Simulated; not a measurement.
Field-gradient calculation of LuCoB$_{4}$ (part 1 of 2)

System: LuCoB$_{4}$ (Pbam, 24 atoms in the cell).
Method: DFT, PBE, plane waves, PAW, spin-polarised.

The structure derives from a Materials Project entry. Figures and captions count atoms from 1; the log counts them from 0 in places.

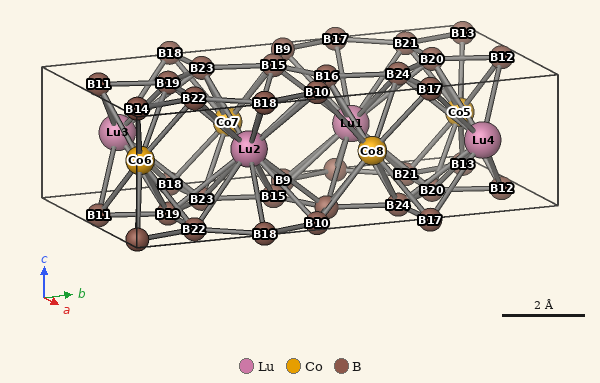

**Figure 1.** The structure as given in the input (ball-and-stick view of the cell of the calculation, seen slightly off an axis; atoms are numbered from 1 in the order of the input).

**Input file**
```yaml
crystal:
  lattice:
    - [5.82012594, 0.0, 0.0]
    - [0.0, 11.26957648, 0.0]
    - [0.0, 0.0, 3.30037454]
  atoms:
    - { symbol: Lu, position: [0.37138432, 0.64987912, 0.5] }
    - { symbol: Lu, position: [0.62861568, 0.35012088, 0.5] }
    - { symbol: Lu, position: [0.12861568, 0.14987912, 0.5] }
    - { symbol: Lu, position: [0.87138432, 0.85012088, 0.5] }
    - { symbol: Co, position: [0.36406528, 0.91010625, 0.5], spin: 2.0 }
    - { symbol: Co, position: [0.63593472, 0.08989375, 0.5], spin: 2.0 }
    - { symbol: Co, position: [0.13593472, 0.41010625, 0.5], spin: 2.0 }
    - { symbol: Co, position: [0.86406528, 0.58989375, 0.5], spin: 2.0 }
    - { symbol: B, position: [0.11189614, 0.54672077, 0.0] }
    - { symbol: B, position: [0.88810386, 0.45327923, 0.0] }
    - { symbol: B, position: [0.38810386, 0.04672077, 0.0] }
    - { symbol: B, position: [0.61189614, 0.95327923, 0.0] }
    - { symbol: B, position: [0.13759846, 0.96804502, 0.0] }
    - { symbol: B, position: [0.86240154, 0.03195498, 0.0] }
    - { symbol: B, position: [0.36240154, 0.46804502, 0.0] }
    - { symbol: B, position: [0.63759846, 0.53195498, 0.0] }
    - { symbol: B, position: [0.02219986, 0.69181816, 0.0] }
    - { symbol: B, position: [0.97780014, 0.30818184, 0.0] }
    - { symbol: B, position: [0.47780014, 0.19181816, 0.0] }
    - { symbol: B, position: [0.52219986, 0.80818184, 0.0] }
    - { symbol: B, position: [0.21496425, 0.81485717, 0.0] }
    - { symbol: B, position: [0.78503575, 0.18514283, 0.0] }
    - { symbol: B, position: [0.28503575, 0.31485717, 0.0] }
    - { symbol: B, position: [0.71496425, 0.68514283, 0.0] }
magnetization:
  spin_polarized: true
kpoints:
  mp_grid: { grid: [6, 3, 10] }
scf:
  occupations: { method: fermi_dirac, width: 0.3 }
  n_extra_bands: 16
hamiltonian:
  xc: pbe
  pseudopotentials: { kind: paw }
output:
  forces: true
  stress: true
  populations: true
  efg:
    quadrupole_moments_barn: { Lu: 3.49, Co: 0.42, B: 0.04059 }
    contact_densities: true
```

Hardware: 2 threads of AMD EPYC (Zen 5), 176 GiB of memory available, shared host.

Launch command:
```bash
dft run input.yaml --threads 2 --pin off --max-ram 5120MiB --backend cpu --events-out ev --progress --plain --runs-dir out
```

**Log**
```
Warning: the band count 124 (scf.n_extra_bands) hosts the net moment |M| = 8.0000 μB (N_el = 216) but caps the reachable moment at 2·n_bands − N_el = 32.0000 μB, below the 136 bands that the automatic rule leaves for it — a moment growing past the seed, or the majority channel's smearing tail, pins there with fewer empty majority states than that count leaves; raise or omit scf.n_extra_bands unless the cap is intended
Lu: projections on atomic orbitals take those of the free atom [Kr 4d10] 4f14 5s2 5p6 5d1 6s2, of charge +0.00 (hamiltonian.pseudopotentials.projection_atoms); the dataset's partial waves leave at most 5.1e-5 of an orbital's norm unspanned inside its sphere
scf.n_extra_bands = 16 over 108 filled bands (N_el = 216.0): the run solves 124 bands
Lu: output.efg is read without spin–orbit coupling, which moves field gradients at and beside such atoms by some per cent and up to a factor of two; PAW files take it under magnetization.noncollinear and magnetization.spin_orbit
Engine: dft, x86_64-unknown-linux-gnu
Pseudopotentials: kind: paw
Pseudopotential: Lu, paw, valence charge 25, recommended cutoff 420 eV (normal), Lu.paw
Pseudopotential: Co, paw, valence charge 17, recommended cutoff 420 eV (normal), Co.paw
Pseudopotential: B, paw, valence charge 3, recommended cutoff 420 eV (normal), B.paw
Functional definition: PBE
  parameter kappa = 0.804
  parameter beta = 0.06672455060314922
  exchange = pbe_x(kappa = kappa, mu = beta*pi^2/3)
  correlation = pbe_c(beta = beta)
Crystal: 24 atoms, lattice volume = 216.473 Å³
Basis set: ecut = 420 eV, 4253 PW (Γ), exchange–correlation on 80×160×48 points (8 copies of the dense FFT grid, shifted against one another)
Bands: 124, of which v1, the nominal top of the filled ones, is band 108 counted from 1 (107 counted from 0)
Symmetry: 8 space group operations
Space group: Pbam (ITA 55), of the structure as read, at distance tolerance 6.0e-5 Å
Magnetic group: BNS 55.353 (UNI 451), of the structure as read, at distance tolerance 6.0e-5 Å
k-points: 48 of 180
Non-local potential: Lu, projectors of the file, l = 0: 3, l = 1: 2, l = 2: 2, l = 3: 3
Non-local potential: Co, projectors of the file, l = 0: 3, l = 1: 2, l = 2: 3, l = 3: 1
Non-local potential: B, projectors of the file, l = 0: 2, l = 1: 2, l = 2: 1
PAW form: soft (Blöchl's): semilocal exchange-correlation on the pseudo side does not see the compensation charge
PAW one-centre angular grid: Lu, 590 points (default); XC on 64 Gauss nodes
PAW one-centre angular grid: Co, 590 points (default); XC on 64 Gauss nodes
PAW one-centre angular grid: B, 110 points (default); XC on 64 Gauss nodes
Initial density: superposition of atomic densities (chi_scale 0.1, normalization cell, long waves kept (reshape's long-wave potential 0.03 eV rms))
Starting moments: Σ|m| = 8 μB on 4 of 24 sites
Initial wavefunctions: pseudopotential atomic-orbital guess
Functional: x = pbe(κ = 0.804, μ = 0.2195149727645171), c = pbe(β = 0.06672455060314922)
SCF iter   1: F=—  HF=-81972.632636 eV  |F-HF|=—  |Δ(HF+E_count)|=         —  Δρ=2.07e-1 (↑2.07e-1 ↓9.76e-2)  dr2=1.77e2  dr2_m=6.68e0  M=3.344 μB ∫|m|=4.725 μB  β_m=0.30  ethr=3.10e-3  ⟨swp⟩=6.1  Hψ=54202  notcnv=0
Mixer restart at iter 1: flushing history
preconditioner: auto → Kerker (q_TF=auto, 2.727 Å⁻¹)  [metal: Δε(μ)=0.009 eV  Ē_g=10.433 eV  σ=0.300 eV  W_gap=0.01  n_scr=70 (ndim 8)  ℏωp=33.5 eV  f_vac=0.000  D(μ)=8.90/eV (n_scr^D=70)]
spin=Collinear: Kerker preconditioning applied to the charge; magnetization (m = ρ↑ − ρ↓) channel mixes plain (no charge-response kernel on spin).
SCF iter   2: F=—  HF=-81941.908440 eV  |F-HF|=—  |Δ(HF+E_count)|=    3.07e1  Δρ=5.12e-2 (↑5.12e-2 ↓3.98e-2)  dr2=1.47e1  dr2_m=2.20e0  M=3.904 μB ∫|m|=4.713 μB  β_m=0.33  ethr=3.10e-3  ⟨swp⟩=4.5  Hψ=39418  notcnv=0
SCF iter   3: F=—  HF=-81939.839747 eV  |F-HF|=—  |Δ(HF+E_count)|=    2.07e0  Δρ=5.52e-2 (↑4.22e-2 ↓5.52e-2)  dr2=4.93e0  dr2_m=3.77e0  M=2.615 μB ∫|m|=3.343 μB  β_m=0.66  ethr=3.10e-3  ⟨swp⟩=2.1  Hψ=21821  notcnv=0
SCF iter   4: F=—  HF=-81943.278947 eV  |F-HF|=—  |Δ(HF+E_count)|=    3.44e0  Δρ=4.88e-2 (↑1.64e-2 ↓4.88e-2)  dr2=2.16e0  dr2_m=2.02e0  M=0.906 μB ∫|m|=1.371 μB  β_m=0.83  ethr=2.28e-3  ⟨swp⟩=3.1  Hψ=28510  notcnv=0
SCF iter   5: F=—  HF=-81944.822212 eV  |F-HF|=—  |Δ(HF+E_count)|=    1.54e0  Δρ=4.14e-2 (↑7.97e-3 ↓4.14e-2)  dr2=2.14e0  dr2_m=1.08e0  M=0.568 μB ∫|m|=0.898 μB  β_m=0.64  ethr=1.00e-3  ⟨swp⟩=2.6  Hψ=22226  notcnv=0
SCF iter   6: F=—  HF=-81944.901624 eV  |F-HF|=—  |Δ(HF+E_count)|=   7.94e-2  Δρ=1.82e-2 (↑1.01e-2 ↓1.82e-2)  dr2=2.34e-1  dr2_m=3.88e-1  M=0.336 μB ∫|m|=0.549 μB  β_m=0.58  ethr=9.89e-4  ⟨swp⟩=2.2  Hψ=23958  notcnv=0
SCF iter   7: F=—  HF=-81944.832576 eV  |F-HF|=—  |Δ(HF+E_count)|=   6.90e-2  Δρ=1.21e-2 (↑1.21e-2 ↓2.12e-3)  dr2=1.81e-1  dr2_m=7.31e-2  M=0.151 μB ∫|m|=0.260 μB  β_m=0.79  ethr=1.08e-4  ⟨swp⟩=2.8  Hψ=24486  notcnv=0
SCF iter   8: F=—  HF=-81944.875266 eV  |F-HF|=—  |Δ(HF+E_count)|=   4.27e-2  Δρ=3.64e-3 (↑5.77e-4 ↓3.64e-3)  dr2=2.56e-2  dr2_m=5.27e-3  M=0.063 μB ∫|m|=0.098 μB  β_m=0.71  ethr=8.39e-5  ⟨swp⟩=2.8  Hψ=25466  notcnv=0
SCF iter   9: F=—  HF=-81944.871442 eV  |F-HF|=—  |Δ(HF+E_count)|=   3.82e-3  Δρ=8.27e-4 (↑7.01e-4 ↓8.27e-4)  dr2=1.61e-4  dr2_m=1.09e-3  M=0.029 μB ∫|m|=0.044 μB  β_m=0.85  ethr=1.19e-5  ⟨swp⟩=2.1  Hψ=22336  notcnv=0
SCF iter  10: F=—  HF=-81944.871494 eV  |F-HF|=—  |Δ(HF+E_count)|=   5.24e-5  Δρ=2.23e-4 (↑2.23e-4 ↓5.43e-5)  dr2=1.66e-4  dr2_m=2.53e-5  M=0.004 μB ∫|m|=0.007 μB  β_m=0.93  ethr=7.43e-8  ⟨swp⟩=3.6  Hψ=33930  notcnv=0
SCF iter  11: F=—  HF=-81944.871510 eV  |F-HF|=—  |Δ(HF+E_count)|=   1.57e-5  Δρ=9.08e-5 (↑8.10e-5 ↓9.08e-5)  dr2=6.05e-5  dr2_m=1.03e-7  M=0.000 μB ∫|m|=0.001 μB  β_m=0.96  ethr=7.43e-8  ⟨swp⟩=2.1  Hψ=18291  notcnv=0
SCF iter  12: F=—  HF=-81944.871486 eV  |F-HF|=—  |Δ(HF+E_count)|=   2.43e-5  Δρ=1.11e-5 (↑1.11e-5 ↓9.47e-6)  dr2=3.85e-7  dr2_m=5.33e-9  M=0.000 μB ∫|m|=0.000 μB  β_m=0.98  ethr=2.80e-8  ⟨swp⟩=2.2  Hψ=21573  notcnv=0
SCF iter  13: F=—  HF=-81944.871486 eV  |F-HF|=—  |Δ(HF+E_count)|=   6.28e-8  Δρ=4.65e-6 (↑3.93e-6 ↓4.65e-6)  dr2=1.26e-7  dr2_m=3.99e-10  M=0.000 μB ∫|m|=0.000 μB  β_m=0.99  ethr=1.78e-10  ⟨swp⟩=3.5  Hψ=31902  notcnv=0
SCF iter  14: F=—  HF=-81944.871486 eV  |F-HF|=—  |Δ(HF+E_count)|=   4.32e-9  Δρ=7.27e-7 (↑7.27e-7 ↓6.13e-7)  dr2=3.62e-9  dr2_m=1.50e-11  M=0.000 μB ∫|m|=0.000 μB  β_m=1.00  ethr=5.84e-11  ⟨swp⟩=2.0  Hψ=19237  notcnv=0
SCF iter  15: F=-81944.871486 eV  HF=-81944.871486 eV  |F-HF|=3.64e-9  |Δ(HF+E_count)|=  2.33e-10  Δρ=6.94e-7 (↑6.89e-7 ↓6.94e-7)  dr2=3.24e-9  dr2_m=5.12e-13  M=-0.000 μB ∫|m|=0.000 μB  ethr=1.68e-12  ⟨swp⟩=4.9  Hψ=61451  notcnv=0
SCF 1 converged in 15 iterations: F = -81944.871486 eV  dr2 = 3.24e-9
  greatest PAW one-centre occupation: 1.000 electrons in one spin orbital (limit 2), on the Co atom at site 7 (counted from 0), in its partial waves of l = 0
```

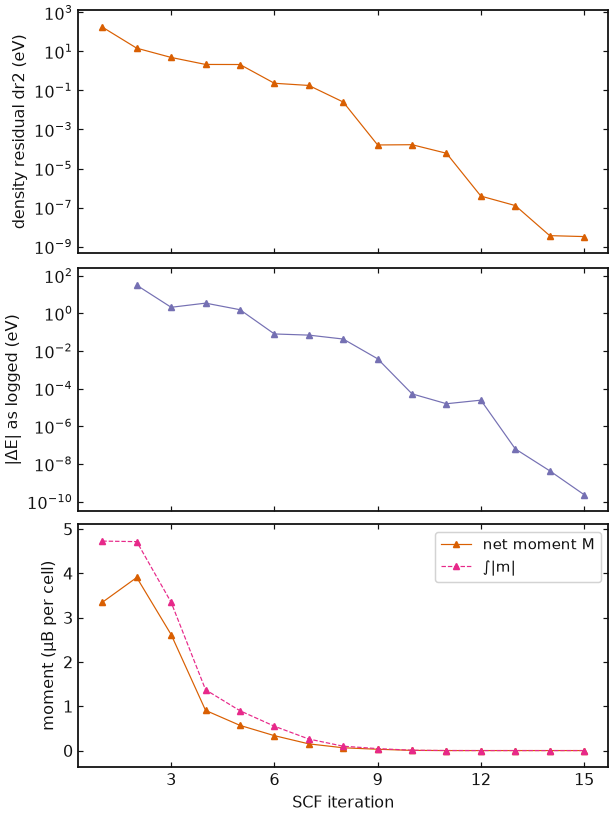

**Figure 2.** Convergence of the self-consistent field: density residual dr2, size of the energy change and magnetic moment against the SCF iteration. The residual falls almost steadily, with no more than small rises. The net moment goes from 3.3 to 0.0 μB per cell, with excursions between 0.0 and 3.9 on the way, and ∫|m| falls to zero.

```
WARN: the starting moments were not kept: the SCF closed with an absolute magnetisation of 1.7e-6 μB, where they sum to 8 μB in size (4 sites). That is at most 0.1 of that sum. Measured as dr2_m measures the in/out step, that magnetisation stands 4.5e-13 eV from none, at or under the dr2_threshold of 1.0e-7 eV: it is no larger than a step whose dr2_m would equal this threshold. The system may hold no moment; this SCF shows only that its start led to no more than that. To try another start: raise the starting moments (crystal.atoms[].spin, magnetization.per_species, magnetization.initial_magnetization, or on a non-collinear deck that types none of these the spinor_matrix: blocks that start its atoms; where the total moment is fixed, keep their sum and leave initial_magnetization as it is; typed ones take the place of any that the run laid by itself, positive ones on a crystal's lanthanoids without a Hubbard term where scf.initial_density.shell_occupations: [] is typed) or, if the notice of its spin-set hold's release reads "site moments contracting" or "site moments show no strong build", lengthen the hold (scf.mixing.spin_hold: { on: { confirm: 4 } }). Each may lead to a state that holds a moment. A second SCF, from the converged charge density, with the starting moments and any scf.initial_density.shell_occupations laid on it anew, would have followed, and was not run: the deck does not ask for one (magnetization.retry_lost_moments is false, the default). To let it run, set magnetization.retry_lost_moments: true and run the deck again, where that key's refused combinations let it; where memory then withholds it, that run's warning says so.
SCF converged after 15 iterations
Magnetization: -0.0000 μB (108.0000 up, 108.0000 down)
Absolute magnetization: 0.0000 μB (∫|ρ↑−ρ↓|, with the PAW one-centre terms)
Spin contamination: 0.0000 ħ² per cell (⟨S²⟩ above its minimum at these occupations)
Per-site moments (μB) at R_I (Å): [(-2.0985153824510164e-8, 1.0399181009349554), (-2.0985153708079513e-8, 1.0399181009349552), (-2.0985153672745924e-8, 1.0399181009349554), (-2.098515410104153e-8, 1.0399181009349554), (-2.1381277257032762e-7, 0.8874403781154432), (-2.138127723668921e-7, 0.8874403781154433), (-2.138127725452916e-7, 0.8874403781154432), (-2.1381277257636384e-7, 0.8874403781154432), (2.253857826207824e-8, 0.6909111991582177), (2.2538578230538127e-8, 0.6909111991582177), (2.253857835036382e-8, 0.6909111991582177), (2.253857838063537e-8, 0.6909111991582177), (7.556501711556657e-9, 0.7038922909076003), (7.556501729758133e-9, 0.7038922909075999), (7.556501768241075e-9, 0.7038922909076002), (7.55650182267535e-9, 0.7038922909076), (5.095536251212202e-9, 0.7080551697813001), (5.095536136448e-9, 0.7080551697813003), (5.095536140612389e-9, 0.7080551697813002), (5.095536177465627e-9, 0.7080551697813005), (2.4246815673555623e-8, 0.7357480204005776), (2.424681577044093e-8, 0.7357480204005774), (2.424681575041715e-8, 0.7357480204005775), (2.4246815710135445e-8, 0.7357480204005776)]
Free energy (F): -81944.871486 eV
Harris-Foulkes:  -81944.871486 eV  (|F-HF|=3.64e-9)
Internal energy: -81942.535704 eV  (E = F + TS)
E sigma→0 (E₀):  -81943.703595 eV
Entropy (-TS):   -2.335782 eV (-97.324 meV/atom)
Fermi energy:    16.722298 eV
--- Per-component energies (eV) ---
  E_band       = -317.547945
  E_kinetic    = 4323.357108
  E_local      = -39293.994213  (includes V_loc(G=0)·N_el)
  E_nonlocal   = 4283.764722
  E_hartree    = 16722.809521
  E_xc         = -2049.719722
  E_vxc        = -2500.539338  (∫ρ·V_xc dr)
  E_paw        = -36806.454761  (= ΣΔE_a)
  E_vpaw       = -575.762080  (= ΣTr[D̂ρ^β])
  E_aug_tail   = 0.000410  (compensation charges beyond the density's cutoff)
  E_ewald      = -29122.298769
  E_smearing   = -2.335782  (= −TS)
  E_closure    = -0.000000  (closes the sum)
  Σ components = -81944.871486   (vs F -81944.871486, Δ=0.00e0)
--- Forces (eV/Å), atoms counted from 1 ---
  atom   1  Lu     0.03692452     0.01919096     0.00000000
  atom   2  Lu    -0.03692452    -0.01919096     0.00000000
  atom   3  Lu    -0.03692452     0.01919096     0.00000000
  atom   4  Lu     0.03692452    -0.01919096     0.00000000
  atom   5  Co     0.12564771     0.17964200     0.00000000
  atom   6  Co    -0.12564771    -0.17964200     0.00000000
  atom   7  Co    -0.12564771     0.17964200     0.00000000
  atom   8  Co     0.12564771    -0.17964200     0.00000000
  atom   9  B      0.09406282     0.10531692     0.00000000
  atom  10  B     -0.09406282    -0.10531692     0.00000000
  atom  11  B     -0.09406282     0.10531692     0.00000000
  atom  12  B      0.09406282    -0.10531692     0.00000000
  atom  13  B     -0.18404041    -0.02843486     0.00000000
  atom  14  B      0.18404041     0.02843486     0.00000000
  atom  15  B      0.18404041    -0.02843486     0.00000000
  atom  16  B     -0.18404041     0.02843486     0.00000000
  atom  17  B      0.09361681     0.13222629     0.00000000
  atom  18  B     -0.09361681    -0.13222629     0.00000000
  atom  19  B     -0.09361681     0.13222629     0.00000000
  atom  20  B      0.09361681    -0.13222629     0.00000000
  atom  21  B     -0.14774281    -0.10914821     0.00000000
  atom  22  B      0.14774281     0.10914821     0.00000000
  atom  23  B      0.14774281    -0.10914821     0.00000000
  atom  24  B     -0.14774281     0.10914821     0.00000000
  max |Σ_I F_I| component: 5.55e-17 eV/Å
--- Stress (GPa, compression-positive) ---
        3.076094       0.000000      -0.000000
        0.000000       3.103582      -0.000000
       -0.000000      -0.000000       3.052662
  P = ⅓ Tr σ = 3.0774 GPa (30.774 kbar)
```

The run behind this (24 atoms in its input) took 1.9 min on 2 threads of AMD EPYC 9R45 (Zen 5). The machine was shared, so the time is rough. The program was a development build.
